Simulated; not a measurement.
# The substitutional impurity Cr_C in C (Fd-3m) at charge 0

How does the lattice of C (Fd-3m) respond to Cr_C at charge 0, and which states lie at the filling edge? The model is a cell of 128 host atoms with 1 C taken out and 1 Cr put in.

Program: an electronic-structure code. Level of theory: plane-wave PAW DFT, PBEsol; relaxation and single points of a defect supercell. Results are calculated unless marked as measured.

### 1. The structure

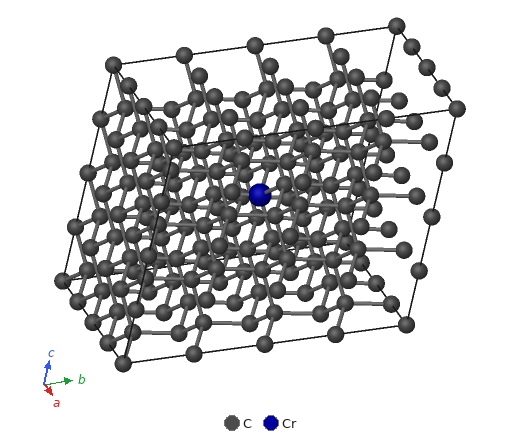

The starting structure, seen slightly off an axis (carbon dark grey, chromium blue). Bonds to atoms that aren't drawn are left out. Some periodic images of atoms are drawn too.

The cell holds 128 atoms: 127 C and 1 Cr. Its edges and angles: a = 10.052 Å, b = 10.052 Å, c = 10.052 Å, α = 60.0°, β = 60.0°, γ = 60.0°. It derives from C (space group Fd-3m). Nearest the centre at fractional (0.500, 0.500, 0.500): Cr85 at 0.00 Å, C86 at 1.54 Å, C54 at 1.54 Å, C78 at 1.54 Å, C84 at 1.54 Å, C53 at 2.51 Å, C55 at 2.51 Å, C83 at 2.51 Å.

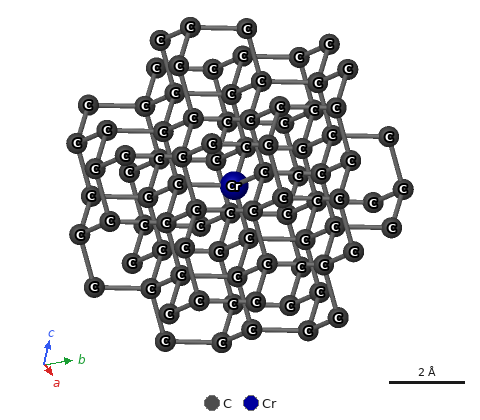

The atoms within 5 Å of the centre.

Known beforehand: the electronic dielectric constant, 5.87, and the static one, 5.87, from a response run on this crystal (DFPT, PBEsol) at that run's own cell.

The cell's shortest repeat is 10.1 Å.

### 2. Relaxation, PBEsol

Each atom starts 0.05 Å or so off its site in a random direction: a symmetric start keeps its symmetry, and would miss off-centre moves and Jahn–Teller distortions. Forces are taken at one point at (¼, ¼, ¼).

q0.relax/input.yaml

```yaml
crystal:
  lattice:
    - [0.0, 1.77688093, 1.77688093]
    - [1.77688093, 0.0, 1.77688093]
    - [1.77688093, 1.77688093, 0.0]
  atoms:
    - { symbol: C, position: [0.0, 0.0, 0.0] }
    - { symbol: C, position: [0.25, 0.25, 0.25] }
  supercell: [4, 4, 4]
  defects: [{ substitution: { at: 84, symbol: Cr } }]
basis:
  ecutwfc: 420
  xc_grid: 2
hamiltonian:
  xc: pbesol
  pseudopotentials: { kind: paw, paw: { folder: soft_1 }, xc_functional: pbe }
kpoints:
  mp_grid: { grid: [1, 1, 1], shift: [0.25, 0.25, 0.25] }
scf:
  occupations: { method: fixed }
  max_iter: 80
output:
  forces: true
  charged_corrections: { epsilon: 5.87, static_epsilon: 5.87 }
relax:
  f_tol: 0.02
  max_steps: 80
  random_displacement: { amplitude: 0.05, seed: 3787 }
checkpoint:
  write: "../q0.relax.run"
  compress: false
  write_wavefunctions: true
  write_every: 100000
```

Command:

```sh
$ dft run input.yaml --threads 4 --pin off --max-ram 7536MiB --backend cpu --events-out ev --progress --plain --runs-dir out
```

Numbers of over 12 decimals in the logs are rounded to 6 here.

Log:

```text
[... repeated set-up lines and file paths are left out, and long positions are rounded to six places ...]
Engine: dft, aarch64-unknown-linux-gnu
Pseudopotentials: kind: paw
Pseudopotential: C, paw, valence charge 4, recommended cutoff 420 eV (normal), soft_1/C.paw
Pseudopotential: Cr, paw, valence charge 14, recommended cutoff 420 eV (normal), soft_1/Cr.paw
Functional definition: PBEsol
  exchange = pbesol_x
  correlation = pbesol_c
Crystal: 128 atoms, lattice volume = 718.100 Å³
Basis set: ecut = 420 eV, 14163 PW (Γ), exchange–correlation on 144×144×144 points (8 copies of the dense FFT grid, shifted against one another)
Bands: 389, of which v1, the nominal top of the filled ones, is band 261 counted from 1 (260 counted from 0)
Symmetry: 1 space group operations
k-points: 1
Non-local potential: C, projectors of the file, l = 0: 2, l = 1: 2, l = 2: 1
Non-local potential: Cr, projectors of the file, l = 0: 3, l = 1: 2, l = 2: 3, l = 3: 1
PAW form: soft (Blöchl's): semilocal exchange-correlation on the pseudo side does not see the compensation charge
PAW frozen core: C, regenerated for the run's functional, and the local potential with it (the file was generated under x = pbe(κ = 0.804, μ = 0.219515), c = pbe(β = 0.066725))
PAW frozen core: Cr, regenerated for the run's functional, and the local potential with it (the file was generated under x = pbe(κ = 0.804, μ = 0.219515), c = pbe(β = 0.066725))
PAW one-centre angular grid: C, 110 points (default); XC on 64 Gauss nodes
PAW one-centre angular grid: Cr, 590 points (default); XC on 64 Gauss nodes
Initial density: superposition of atomic densities (chi_scale 0.1, normalization cell, long waves kept (reshape's long-wave potential 0.37 eV rms))
Initial wavefunctions: pseudopotential atomic-orbital guess
Functional: x = pbesol(κ = 0.804, μ = 0.123457), c = pbesol(β = 0.046)
SCF iter   1: F=—  HF=-34703.336778 eV  |F-HF|=—  |Δ(HF+E_count)|=         —  Δρ=1.58e-1  dr2=2.15e2  ethr=3.10e-3  ⟨swp⟩=4.0  Hψ=1301  notcnv=0  defer=124
preconditioner: auto → Resta (q_TF=auto, 2.587 Å⁻¹)  ε∞=4.4  [insulator: Δε(μ)=0.110 eV  Ē_g=17.011 eV  n_scr=180 (ndim 8)  ℏωp=31.4 eV  f_vac=0.000  ε∞_Penn≈4.4]
SCF iter   2: F=—  HF=-34672.355314 eV  |F-HF|=—  |Δ(HF+E_count)|=    3.10e1  Δρ=1.16e-1  dr2=8.70e1  ethr=3.10e-3  ⟨swp⟩=4.0  Hψ=676  notcnv=0  defer=124
SCF iter   3: F=—  HF=-34656.552499 eV  |F-HF|=—  |Δ(HF+E_count)|=    1.58e1  Δρ=7.46e-2  dr2=5.01e1  ethr=3.10e-3  ⟨swp⟩=4.0  Hψ=928  notcnv=0  defer=125
SCF iter   4: F=—  HF=-34650.897856 eV  |F-HF|=—  |Δ(HF+E_count)|=    5.65e0  Δρ=2.80e-2  dr2=6.89e0  ethr=3.10e-3  ⟨swp⟩=3.0  Hψ=675  notcnv=0  defer=122
SCF iter   5: F=—  HF=-34650.754711 eV  |F-HF|=—  |Δ(HF+E_count)|=   1.43e-1  Δρ=2.49e-2  dr2=1.93e0  ethr=1.32e-3  ⟨swp⟩=3.0  Hψ=668  notcnv=0  defer=120
SCF iter   6: F=—  HF=-34650.281752 eV  |F-HF|=—  |Δ(HF+E_count)|=   4.73e-1  Δρ=1.96e-2  dr2=1.15e0  ethr=3.69e-4  ⟨swp⟩=2.0  Hψ=659  notcnv=0  defer=126
SCF iter   7: F=—  HF=-34651.165674 eV  |F-HF|=—  |Δ(HF+E_count)|=   8.84e-1  Δρ=2.85e-2  dr2=2.26e0  ethr=2.19e-4  ⟨swp⟩=4.0  Hψ=541  notcnv=0  defer=126
SCF iter   8: F=—  HF=-34650.488329 eV  |F-HF|=—  |Δ(HF+E_count)|=   6.77e-1  Δρ=2.11e-2  dr2=1.28e0  ethr=2.19e-4  ⟨swp⟩=2.0  Hψ=660  notcnv=0  defer=126
SCF iter   9: F=—  HF=-34650.047584 eV  |F-HF|=—  |Δ(HF+E_count)|=   4.41e-1  Δρ=1.44e-2  dr2=5.92e-1  ethr=2.19e-4  ⟨swp⟩=3.0  Hψ=534  notcnv=0  defer=126
SCF iter  10: F=—  HF=-34650.142886 eV  |F-HF|=—  |Δ(HF+E_count)|=   9.53e-2  Δρ=1.68e-2  dr2=7.86e-1  ethr=1.13e-4  ⟨swp⟩=2.0  Hψ=398  notcnv=0  defer=125
SCF iter  11: F=—  HF=-34650.090645 eV  |F-HF|=—  |Δ(HF+E_count)|=   5.22e-2  Δρ=1.50e-2  dr2=6.42e-1  ethr=1.13e-4  ⟨swp⟩=3.0  Hψ=534  notcnv=0  defer=124
SCF iter  12: F=—  HF=-34650.021541 eV  |F-HF|=—  |Δ(HF+E_count)|=   6.91e-2  Δρ=1.09e-2  dr2=3.34e-1  ethr=1.13e-4  ⟨swp⟩=2.0  Hψ=271  notcnv=0  defer=119
SCF iter  13: F=—  HF=-34650.045874 eV  |F-HF|=—  |Δ(HF+E_count)|=   2.43e-2  Δρ=1.40e-2  dr2=5.53e-1  ethr=6.40e-5  ⟨swp⟩=1.0  Hψ=270  notcnv=0  defer=119
SCF iter  14: F=—  HF=-34650.019350 eV  |F-HF|=—  |Δ(HF+E_count)|=   2.65e-2  Δρ=6.76e-3  dr2=1.29e-1  ethr=6.40e-5  ⟨swp⟩=2.0  Hψ=271  notcnv=0  defer=119
SCF iter  15: F=—  HF=-34650.022540 eV  |F-HF|=—  |Δ(HF+E_count)|=   3.19e-3  Δρ=1.18e-2  dr2=3.90e-1  ethr=2.47e-5  ⟨swp⟩=1.0  Hψ=270  notcnv=0  defer=119  recentre
SCF iter  16: F=—  HF=-34650.025245 eV  |F-HF|=—  |Δ(HF+E_count)|=   2.71e-3  Δρ=1.22e-2  dr2=4.20e-1  ethr=2.47e-5  ⟨swp⟩=1.0  Hψ=270  notcnv=0  defer=119
SCF iter  17: F=—  HF=-34650.022943 eV  |F-HF|=—  |Δ(HF+E_count)|=   2.30e-3  Δρ=1.14e-2  dr2=3.62e-1  ethr=2.47e-5  ⟨swp⟩=1.0  Hψ=270  notcnv=0  defer=119
SCF iter  18: F=—  HF=-34650.036379 eV  |F-HF|=—  |Δ(HF+E_count)|=   1.34e-2  Δρ=1.45e-2  dr2=5.96e-1  ethr=2.47e-5  ⟨swp⟩=2.0  Hψ=271  notcnv=0  defer=119
SCF iter  19: F=—  HF=-34650.020557 eV  |F-HF|=—  |Δ(HF+E_count)|=   1.58e-2  Δρ=9.70e-3  dr2=2.64e-1  ethr=2.47e-5  ⟨swp⟩=1.0  Hψ=270  notcnv=0  defer=119
SCF iter  20: F=—  HF=-34650.019716 eV  |F-HF|=—  |Δ(HF+E_count)|=   8.41e-4  Δρ=7.71e-3  dr2=1.67e-1  ethr=2.47e-5  ⟨swp⟩=1.0  Hψ=270  notcnv=0  defer=119
SCF iter  21: F=—  HF=-34650.018576 eV  |F-HF|=—  |Δ(HF+E_count)|=   1.14e-3  Δρ=2.42e-4  dr2=1.74e-4  ethr=2.47e-5  ⟨swp⟩=1.0  Hψ=270  notcnv=0  defer=119
SCF iter  22: F=—  HF=-34650.017855 eV  |F-HF|=—  |Δ(HF+E_count)|=   7.21e-4  Δρ=6.09e-4  dr2=1.07e-3  ethr=3.33e-8  ⟨swp⟩=2.0  Hψ=399  notcnv=0  defer=119
SCF iter  23: F=—  HF=-34650.017882 eV  |F-HF|=—  |Δ(HF+E_count)|=   2.64e-5  Δρ=1.50e-3  dr2=6.44e-3  ethr=3.33e-8  ⟨swp⟩=1.0  Hψ=270  notcnv=0  defer=119  recentre
SCF iter  24: F=—  HF=-34650.017858 eV  |F-HF|=—  |Δ(HF+E_count)|=   2.35e-5  Δρ=7.94e-4  dr2=1.81e-3  ethr=3.33e-8  ⟨swp⟩=1.0  Hψ=270  notcnv=0  defer=119
SCF iter  25: F=—  HF=-34650.017885 eV  |F-HF|=—  |Δ(HF+E_count)|=   2.67e-5  Δρ=1.77e-3  dr2=8.75e-3  ethr=3.33e-8  ⟨swp⟩=1.0  Hψ=270  notcnv=0  defer=119  recentre
SCF iter  26: F=—  HF=-34650.017943 eV  |F-HF|=—  |Δ(HF+E_count)|=   5.86e-5  Δρ=2.70e-3  dr2=2.06e-2  ethr=3.33e-8  ⟨swp⟩=2.0  Hψ=271  notcnv=0  defer=119
SCF iter  27: F=—  HF=-34650.017831 eV  |F-HF|=—  |Δ(HF+E_count)|=   1.13e-4  Δρ=3.83e-4  dr2=4.13e-4  ethr=3.33e-8  ⟨swp⟩=2.0  Hψ=271  notcnv=0  defer=119
SCF iter  28: F=—  HF=-34650.017830 eV  |F-HF|=—  |Δ(HF+E_count)|=   8.33e-7  Δρ=3.58e-4  dr2=3.66e-4  ethr=3.33e-8  ⟨swp⟩=2.0  Hψ=271  notcnv=0  defer=119
SCF iter  29: F=—  HF=-34650.017828 eV  |F-HF|=—  |Δ(HF+E_count)|=   1.69e-6  Δρ=1.61e-4  dr2=7.37e-5  ethr=3.33e-8  ⟨swp⟩=2.0  Hψ=271  notcnv=0  defer=119
[...]
SCF iter   6: F=—  HF=-34663.529704 eV  |F-HF|=—  |Δ(HF+E_count)|=   2.57e-3  Δρ=1.76e-2  dr2=7.97e-1  ethr=4.30e-6  ⟨swp⟩=1.0  Hψ=265  notcnv=0  defer=124
SCF iter   7: F=—  HF=-34663.524651 eV  |F-HF|=—  |Δ(HF+E_count)|=   5.05e-3  Δρ=1.67e-2  dr2=7.15e-1  ethr=4.30e-6  ⟨swp⟩=1.0  Hψ=265  notcnv=0  defer=124
SCF iter   8: F=—  HF=-34663.524190 eV  |F-HF|=—  |Δ(HF+E_count)|=   4.61e-4  Δρ=1.56e-2  dr2=6.23e-1  ethr=4.30e-6  ⟨swp⟩=1.0  Hψ=265  notcnv=0  defer=124
SCF iter   9: F=—  HF=-34663.525339 eV  |F-HF|=—  |Δ(HF+E_count)|=   1.15e-3  Δρ=1.71e-2  dr2=7.55e-1  ethr=4.30e-6  ⟨swp⟩=1.0  Hψ=265  notcnv=0  defer=124
SCF iter  10: F=—  HF=-34663.524195 eV  |F-HF|=—  |Δ(HF+E_count)|=   1.14e-3  Δρ=1.58e-2  dr2=6.38e-1  ethr=4.30e-6  ⟨swp⟩=1.0  Hψ=265  notcnv=0  defer=124
SCF iter  11: F=—  HF=-34663.523954 eV  |F-HF|=—  |Δ(HF+E_count)|=   2.41e-4  Δρ=1.45e-2  dr2=5.41e-1  ethr=4.30e-6  ⟨swp⟩=1.0  Hψ=265  notcnv=0  defer=124
SCF iter  12: F=—  HF=-34663.523798 eV  |F-HF|=—  |Δ(HF+E_count)|=   1.56e-4  Δρ=1.29e-2  dr2=4.30e-1  ethr=4.30e-6  ⟨swp⟩=1.0  Hψ=265  notcnv=0  defer=124
SCF iter  13: F=—  HF=-34663.523606 eV  |F-HF|=—  |Δ(HF+E_count)|=   1.92e-4  Δρ=7.09e-3  dr2=1.29e-1  ethr=4.30e-6  ⟨swp⟩=1.0  Hψ=265  notcnv=0  defer=124
SCF iter  14: F=—  HF=-34663.523540 eV  |F-HF|=—  |Δ(HF+E_count)|=   6.62e-5  Δρ=2.20e-3  dr2=1.25e-2  ethr=4.30e-6  ⟨swp⟩=1.0  Hψ=265  notcnv=0  defer=124
SCF iter  15: F=—  HF=-34663.523535 eV  |F-HF|=—  |Δ(HF+E_count)|=   4.98e-6  Δρ=1.19e-3  dr2=3.61e-3  ethr=2.39e-6  ⟨swp⟩=1.0  Hψ=265  notcnv=0  defer=124
SCF iter  16: F=—  HF=-34663.523420 eV  |F-HF|=—  |Δ(HF+E_count)|=   1.14e-4  Δρ=2.28e-3  dr2=1.33e-2  ethr=6.92e-7  ⟨swp⟩=1.0  Hψ=265  notcnv=0  defer=124  recentre
SCF iter  17: F=—  HF=-34663.523402 eV  |F-HF|=—  |Δ(HF+E_count)|=   1.89e-5  Δρ=2.14e-3  dr2=1.18e-2  ethr=6.92e-7  ⟨swp⟩=1.0  Hψ=265  notcnv=0  defer=124
SCF iter  18: F=—  HF=-34663.523378 eV  |F-HF|=—  |Δ(HF+E_count)|=   2.31e-5  Δρ=7.72e-4  dr2=1.53e-3  ethr=6.92e-7  ⟨swp⟩=1.0  Hψ=265  notcnv=0  defer=124
SCF iter  19: F=—  HF=-34663.523398 eV  |F-HF|=—  |Δ(HF+E_count)|=   2.00e-5  Δρ=2.24e-3  dr2=1.29e-2  ethr=2.92e-7  ⟨swp⟩=1.0  Hψ=265  notcnv=0  defer=124  recentre
SCF iter  20: F=—  HF=-34663.523375 eV  |F-HF|=—  |Δ(HF+E_count)|=   2.32e-5  Δρ=4.42e-4  dr2=5.02e-4  ethr=2.92e-7  ⟨swp⟩=1.0  Hψ=265  notcnv=0  defer=124
SCF iter  21: F=—  HF=-34663.523432 eV  |F-HF|=—  |Δ(HF+E_count)|=   5.72e-5  Δρ=1.04e-3  dr2=2.76e-3  ethr=9.61e-8  ⟨swp⟩=1.0  Hψ=265  notcnv=0  defer=124  recentre
SCF iter  22: F=—  HF=-34663.523399 eV  |F-HF|=—  |Δ(HF+E_count)|=   3.29e-5  Δρ=3.29e-5  dr2=2.66e-6  ethr=9.61e-8  ⟨swp⟩=1.0  Hψ=265  notcnv=0  defer=124
SCF iter  23: F=—  HF=-34663.522760 eV  |F-HF|=—  |Δ(HF+E_count)|=   6.39e-4  Δρ=1.02e-4  dr2=2.66e-5  ethr=5.11e-10  ⟨swp⟩=1.0  Hψ=265  notcnv=0  defer=124
SCF iter  24: F=—  HF=-34663.522761 eV  |F-HF|=—  |Δ(HF+E_count)|=   2.69e-8  Δρ=2.43e-4  dr2=1.51e-4  ethr=5.11e-10  ⟨swp⟩=1.0  Hψ=265  notcnv=0  defer=124  recentre
SCF iter  25: F=—  HF=-34663.522760 eV  |F-HF|=—  |Δ(HF+E_count)|=   2.53e-8  Δρ=1.21e-4  dr2=3.77e-5  ethr=5.11e-10  ⟨swp⟩=1.0  Hψ=265  notcnv=0  defer=124
SCF iter  26: F=—  HF=-34663.522760 eV  |F-HF|=—  |Δ(HF+E_count)|=   2.39e-8  Δρ=2.24e-5  dr2=1.29e-6  ethr=5.11e-10  ⟨swp⟩=1.0  Hψ=265  notcnv=0  defer=124
SCF iter  27: F=—  HF=-34663.522760 eV  |F-HF|=—  |Δ(HF+E_count)|=   1.17e-8  Δρ=9.81e-5  dr2=2.47e-5  ethr=2.47e-10  ⟨swp⟩=1.0  Hψ=265  notcnv=0  defer=124  recentre
SCF iter  28: F=—  HF=-34663.522760 eV  |F-HF|=—  |Δ(HF+E_count)|=   5.89e-9  Δρ=7.71e-5  dr2=1.53e-5  ethr=2.47e-10  ⟨swp⟩=1.0  Hψ=265  notcnv=0  defer=124
SCF iter  29: F=—  HF=-34663.522760 eV  |F-HF|=—  |Δ(HF+E_count)|=   1.31e-9  Δρ=9.96e-6  dr2=2.55e-7  ethr=2.47e-10  ⟨swp⟩=1.0  Hψ=265  notcnv=0  defer=124
SCF iter  30: F=—  HF=-34663.522760 eV  |F-HF|=—  |Δ(HF+E_count)|=   1.54e-9  Δρ=9.38e-6  dr2=2.26e-7  ethr=4.89e-11  ⟨swp⟩=1.0  Hψ=265  notcnv=0  defer=124
SCF iter  31: F=—  HF=-34663.522760 eV  |F-HF|=—  |Δ(HF+E_count)|=  3.64e-11  Δρ=9.11e-6  dr2=2.13e-7  ethr=4.33e-11  ⟨swp⟩=1.0  Hψ=265  notcnv=0  defer=124
SCF iter  32: F=—  HF=-34663.522760 eV  |F-HF|=—  |Δ(HF+E_count)|=  6.55e-11  Δρ=1.23e-5  dr2=3.87e-7  ethr=4.08e-11  ⟨swp⟩=1.0  Hψ=265  notcnv=0  defer=124
SCF iter  33: F=-34663.522760 eV  HF=-34663.522760 eV  |F-HF|=8.01e-8  |Δ(HF+E_count)|=  1.02e-10  Δρ=5.85e-6  dr2=8.79e-8  ethr=1.92e-11  ⟨swp⟩=1.0  Hψ=658  notcnv=0
SCF 7 converged in 33 iterations: F = -34663.522760 eV  dr2 = 8.79e-8
relax step   7: F+E_penalty+E_count = -34663.52276039 eV  Δ(F+E_penalty+E_count) = -1.487e-4 eV  max|allowed force component| = 4.037e-3 eV/Å  Δτ_max = 0.0006 Å  (33 SCF iters, accepted)
NSCF: frozen V_eff on 1 k-points
the band table was solved once a step of the walk had ended and its energy, with any forces and stress, was formed, with the checks that follow a solve (1830 applications of the Hamiltonian). They found nothing against the state; [...]
SCF converged after 33 iterations
Free energy (F): -34663.522760 eV
Harris-Foulkes:  -34663.522760 eV  (|F-HF|=8.01e-8)
Internal energy: -34663.522760 eV  (E = F + TS)
E sigma→0 (E₀):  -34663.522760 eV
Fermi energy:    15.188366 eV
--- Per-component energies (eV) ---
  E_band       = 2166.324410
  E_kinetic    = 11792.545093
  E_local      = -8720.375398  (includes V_loc(G=0)·N_el)
  E_nonlocal   = 2972.312512
  E_hartree    = 2513.720481
  E_xc         = -6153.619607
  E_vxc        = -7629.066683  (∫ρ·V_xc dr)
  E_paw        = -13403.214835  (= ΣΔE_a)
  E_vpaw       = -1276.535185  (= ΣTr[D̂ρ^β])
  E_aug_tail   = 0.003345  (compensation charges beyond the density's cutoff)
  E_ewald      = -23667.734111
  E_core_change = 2.839762  (= ΣΔE_core)
  E_smearing   = -0.000000  (= −TS)
  E_closure    = 0.000000  (closes the sum)
  Σ components = -34663.522760   (vs F -34663.522760, Δ=0.00e0)
--- Forces (eV/Å), atoms counted from 1 ---
  atom   1  C      0.00035699    -0.00076062     0.00071591
  atom   2  C      0.00000515    -0.00113378    -0.00054580
  [... 50 atoms left out ...]
  atom  53  C      0.00038349    -0.00113374    -0.00027783
  atom  54  C     -0.00184042     0.00220982     0.00182806
  atom  55  C      0.00080731     0.00075892    -0.00050824
  [... 5 atoms left out ...]
  atom  61  C      0.00004259     0.00013454     0.00024883
  [... 16 atoms left out ...]
  atom  78  C      0.00403697     0.00159455     0.00144281
  atom  79  C      0.00037402    -0.00079298    -0.00027576
  [... 4 atoms left out ...]
  atom  84  C      0.00211547    -0.00161668    -0.00267691
  atom  85  Cr    -0.00309270     0.00117428     0.00059185
  atom  86  C      0.00014145    -0.00205135    -0.00189792
  atom  87  C     -0.00098064    -0.00093814    -0.00111797
  [... 41 atoms left out ...]
  max |Σ_I F_I| component: 2.88e-5 eV/Å
--- Band table (eV) ---
  k-point 0: bands = ["-55.7060", "-27.4402", "-27.4151", "-27.4149", [... 381 left out ...] "24.5597", "24.5600", "24.5724", "24.6949"]
--- Relaxed structure (7 steps of the walk, 6 accepted, 0 SCFs on fresh bases) ---
  F+E_penalty+E_count = -34663.52276039 eV   max|allowed force component| = 4.037e-3 eV/Å
  atoms:
    - { symbol: C, position: [0.000177, -0.000550, 0.000371] }
    - { symbol: C, position: [0.062719, 0.061992, 0.062909] }
    [... 50 atoms left out ...]
    - { symbol: C, position: [0.245454, 0.500257, 0.500929] }
    - { symbol: C, position: [0.283829, 0.572133, 0.572625] }
    - { symbol: C, position: [0.245978, 0.499958, 0.753729] }
    [... 5 atoms left out ...]
    - { symbol: C, position: [0.245683, 0.753021, 0.500920] }
    [... 16 atoms left out ...]
    - { symbol: C, position: [0.572422, 0.283148, 0.573022] }
    - { symbol: C, position: [0.500729, 0.244971, 0.753925] }
    [... 4 atoms left out ...]
    - { symbol: C, position: [0.572854, 0.571693, 0.284064] }
    - { symbol: Cr, position: [0.499059, 0.498395, 0.499308] }
    - { symbol: C, position: [0.571443, 0.570704, 0.571623] }
    - { symbol: C, position: [0.500997, 0.500013, 0.753346] }
    [... 41 atoms left out ...]
```

Run time: 4.6 min. Hardware: 4 threads of Arm Neoverse V1, shared host; peak memory 1.9 GiB; 17 min of CPU time.

Step by step:

```csv
step,energy less that of the first step (eV),largest force component (eV/Å)
1,0.0000,10.0758
2,-10.4806,4.7869
3,-13.4648,0.5956
4,-13.5039,0.0472
5,-13.5005,0.2054
6,-13.5048,0.0217
7,-13.5049,0.0040
```

Relaxation step 5 was tried and not accepted.

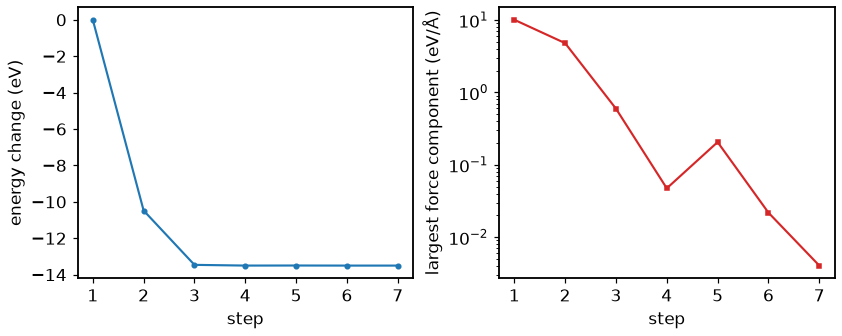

Energy and largest force along the relaxation.

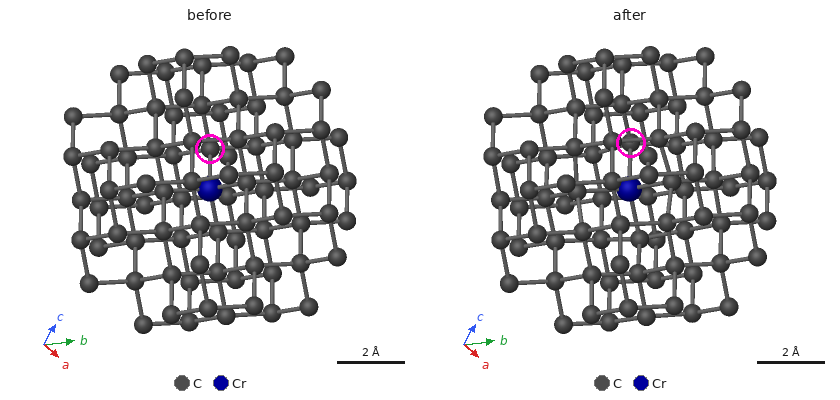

Before and after: the atoms that start within 5 Å of the centre. C54, which moves most, is ringed if it is among them.

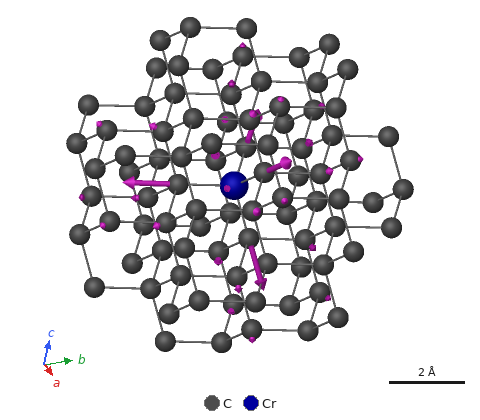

Displacements in the relaxation from the typed sites near the centre, exaggerated, the mean shift taken out; the longest in the cell stands for 0.24 Å.

The atoms that moved most (Å, from the sites as typed, ahead of the random displacement, the mean shift of all atoms taken out):

```csv
atom,dx,dy,dz,length
C54,0.141,-0.136,-0.133,0.237
C78,-0.133,0.141,-0.136,0.237
C84,-0.136,-0.133,0.141,0.237
C86,0.124,0.124,0.124,0.215
C77,-0.028,0.009,-0.030,0.042
C53,0.009,-0.030,-0.028,0.042
C83,-0.030,-0.028,0.009,0.042
C61,0.029,-0.028,-0.007,0.041
```

The largest force component ends at 0.0040 eV/Å, within the tolerance of 0.02 eV/Å. The energy fell by 13.50 eV, counted from the randomly displaced start.

Neighbours of Cr85 at the end:

```csv
atom,distance (Å)
C54,1.767
C84,1.767
C78,1.767
C86,1.781
C53,2.532
C83,2.532
C77,2.532
C55,2.551
C91,2.551
C109,2.551
C61,2.553
C79,2.553
C115,2.554
C93,2.571
C87,2.571
C117,2.572
```

(Continued in part 2 of 2.)

[Logs are printed without paths, hosts, clocks, repeated set-up lines and the standing remarks that a program may print on its own settings, such as how far it seeks lower states.]

[Hosts, paths, dates, database ids (printed as entryN), source tags and the programs' standing remarks are cut or masked in the printed files.]

[A defect's name tells the site on which it was built; relaxed atoms can leave that site.]

[For some hosts the program warned that the k-mesh of the response run may be too coarse for force constants and the static dielectric constant; such warnings are not shown here.]
